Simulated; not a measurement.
**Run report: C12H27O3P (charge +1), single-point calculation**

The run: single-point calculation of C12H27O3P, charge +1, multiplicity 2. Method and program: UKS PBE-D4/def2-TZVP.

The geometry comes from this level: PBE-D4/def2-SVP.

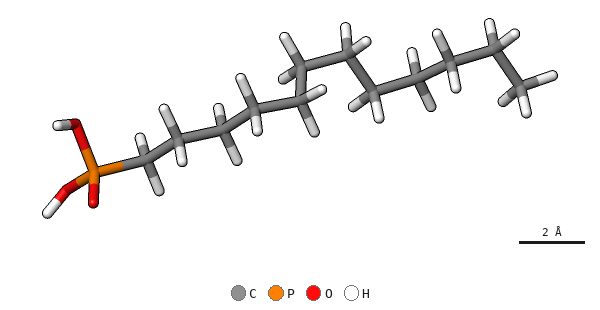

**Figure 1.** The structure as given in the input (stick view, seen at a tilt). Bond lengths as drawn: C–C 1.53 to 1.54 Å, C–H 1.11 Å, C–P 1.81 Å, H–O 0.98 Å and O–P 1.50 to 1.65 Å.

The input:
```yaml
crystal:
  periodic: [false, false, false]
  atoms:
    - {symbol: C, position_ang: [-6.957608, 0.385001, -0.530623]}
    - {symbol: C, position_ang: [-6.197948, -0.940858, -0.435914]}
    - {symbol: C, position_ang: [-4.720502, -0.808699, -0.036473]}
    - {symbol: C, position_ang: [-3.843937, -0.082785, -1.064775]}
    - {symbol: C, position_ang: [-2.369839, 0.061353, -0.660735]}
    - {symbol: C, position_ang: [-1.604751, -1.263592, -0.545621]}
    - {symbol: C, position_ang: [-0.097167, -1.110654, -0.301947]}
    - {symbol: C, position_ang: [0.269096, -0.463086, 1.039908]}
    - {symbol: C, position_ang: [1.771113, -0.454221, 1.353815]}
    - {symbol: C, position_ang: [2.620114, 0.396056, 0.402696]}
    - {symbol: C, position_ang: [4.102861, 0.421573, 0.782135]}
    - {symbol: C, position_ang: [4.955170, 1.264254, -0.172480]}
    - {symbol: P, position_ang: [6.695833, 1.334602, 0.321702]}
    - {symbol: O, position_ang: [7.054356, 1.865955, 1.681522]}
    - {symbol: O, position_ang: [7.161224, -0.227333, 0.075662]}
    - {symbol: O, position_ang: [7.364668, 2.185039, -0.919947]}
    - {symbol: H, position_ang: [-6.541409, 1.050410, -1.314586]}
    - {symbol: H, position_ang: [-8.027045, 0.222616, -0.774735]}
    - {symbol: H, position_ang: [-6.916053, 0.940879, 0.430098]}
    - {symbol: H, position_ang: [-6.263343, -1.477185, -1.409493]}
    - {symbol: H, position_ang: [-6.707703, -1.598500, 0.301225]}
    - {symbol: H, position_ang: [-4.649830, -0.277929, 0.941291]}
    - {symbol: H, position_ang: [-4.310983, -1.825808, 0.144351]}
    - {symbol: H, position_ang: [-3.907208, -0.619931, -2.039364]}
    - {symbol: H, position_ang: [-4.258914, 0.930726, -1.253188]}
    - {symbol: H, position_ang: [-1.852941, 0.704489, -1.407862]}
    - {symbol: H, position_ang: [-2.313013, 0.615963, 0.302423]}
    - {symbol: H, position_ang: [-2.040037, -1.882946, 0.270054]}
    - {symbol: H, position_ang: [-1.761000, -1.845630, -1.481320]}
    - {symbol: H, position_ang: [0.380430, -2.114695, -0.353122]}
    - {symbol: H, position_ang: [0.344914, -0.524164, -1.138285]}
    - {symbol: H, position_ang: [-0.264260, -1.004433, 1.852838]}
    - {symbol: H, position_ang: [-0.113568, 0.581243, 1.073662]}
    - {symbol: H, position_ang: [2.155274, -1.499896, 1.347618]}
    - {symbol: H, position_ang: [1.923030, -0.085449, 2.392199]}
    - {symbol: H, position_ang: [2.223878, 1.437095, 0.385623]}
    - {symbol: H, position_ang: [2.519985, 0.019068, -0.639041]}
    - {symbol: H, position_ang: [4.504074, -0.614610, 0.801899]}
    - {symbol: H, position_ang: [4.223911, 0.815800, 1.814598]}
    - {symbol: H, position_ang: [4.603982, 2.317217, -0.209129]}
    - {symbol: H, position_ang: [4.917364, 0.875832, -1.212504]}
    - {symbol: H, position_ang: [7.851147, -0.445941, 0.733384]}
    - {symbol: H, position_ang: [8.076635, 2.743173, -0.547562]}
basis:
  gaussian: {orbitals: def2-TZVP, fitting: {mean_field: def2-universal-jkfit}, initial_orbitals: start.molden}
total_charge: 1
magnetization: {spin_polarized: true, initial_magnetization: 1}
hamiltonian: {xc: pbe, dispersion: d4}
scf: {omitted_lower_state_checks: [starts]}
output: {orbitals: {seedname: orbitals}}
```

Hardware: 2 CPU threads and a GPU, shared host.

Launched with:
```bash
dft run in.yaml --threads 2 --pin off --events-out ev --progress --plain --max-ram 32768MiB --backend cuda --devices 0, --max-vram 18GiB
```

What the program printed:
```
Functional definition: PBE
  name "PBE"
  cite "Perdew, Burke & Ernzerhof, Phys. Rev. Lett. 77, 3865 (1996) doi:10.1103/PhysRevLett.77.3865"
  parent pbe
  parameter kappa = 0.804
  parameter beta = 0.06672455060314922
  exchange = pbe_x(kappa = kappa, mu = beta*pi^2/3)
  correlation = pbe_c(beta = beta)
these checks for a lower state are left out or cut short: starts
1745 factors; integrals over basis functions are off by at most 8.8e-1 eV
mean field evaluation 1: about -28287.9814 eV, gradient 1.2e1 eV
mean field evaluation 2: about -28288.3294 eV, gradient 3.9e-1 eV
mean field evaluation 4: about -28288.3573 eV, gradient 1.0e-1 eV
mean field evaluation 8: about -28288.3647 eV, gradient 5.2e-2 eV
mean field evaluation 16: about -28288.3649 eV, gradient 1.9e-3 eV
mean field -28288.36486310 eV, -1039.5782341766 hartree, gradient 2.0e-6 eV, S^2 0.751076; 0 other end points of the search recorded, 0 dependent functions left out
reference -28288.36494824 eV, -1039.5782373055 hartree; 69, 68 occupied and 595, 596 virtual orbitals, 1745 factors
Total energy: -28289.38376150 eV, -1039.6156780021 hartree
Checks for a lower state left out: starts
```

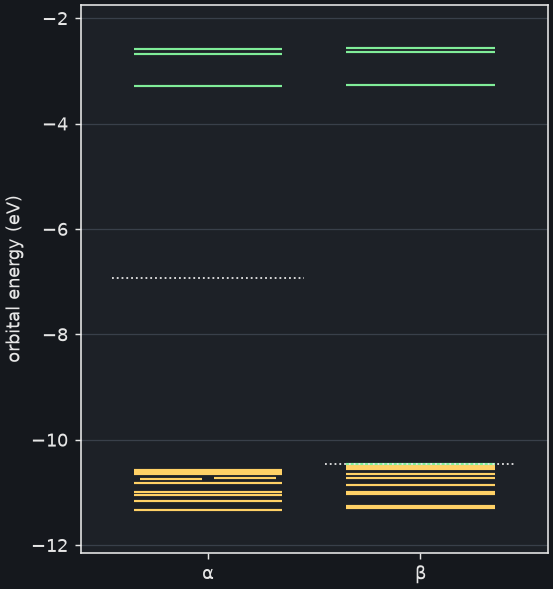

**Figure 2.** Orbital energies near the frontier for α and β spins; the dotted line parts filled from empty levels, and levels within 0.02 eV of each other stand side by side. α: highest filled −10.58 eV, lowest empty −3.29 eV, 7.29 eV apart; β: highest filled −10.48 eV, lowest empty −10.45 eV, 0.03 eV apart.

Results in brief:

- outcome: converged
- total energy: −28289.3838 eV
- mean-field energy: −28288.3649 eV
- dispersion energy: −1.0188 eV
- ⟨S²⟩: 0.751
- SCF solution under orbital rotations: stable
- HOMO (either spin): −10.48 eV
- LUMO (either spin): −10.45 eV
- wall time: 19 s (CPU time 22 s)
- peak memory: 1.2 GiB

Hardware: one NVIDIA H100 GPU, with 2 threads of AMD EPYC 7R13. The machine and GPU were shared, and the program was a development build.
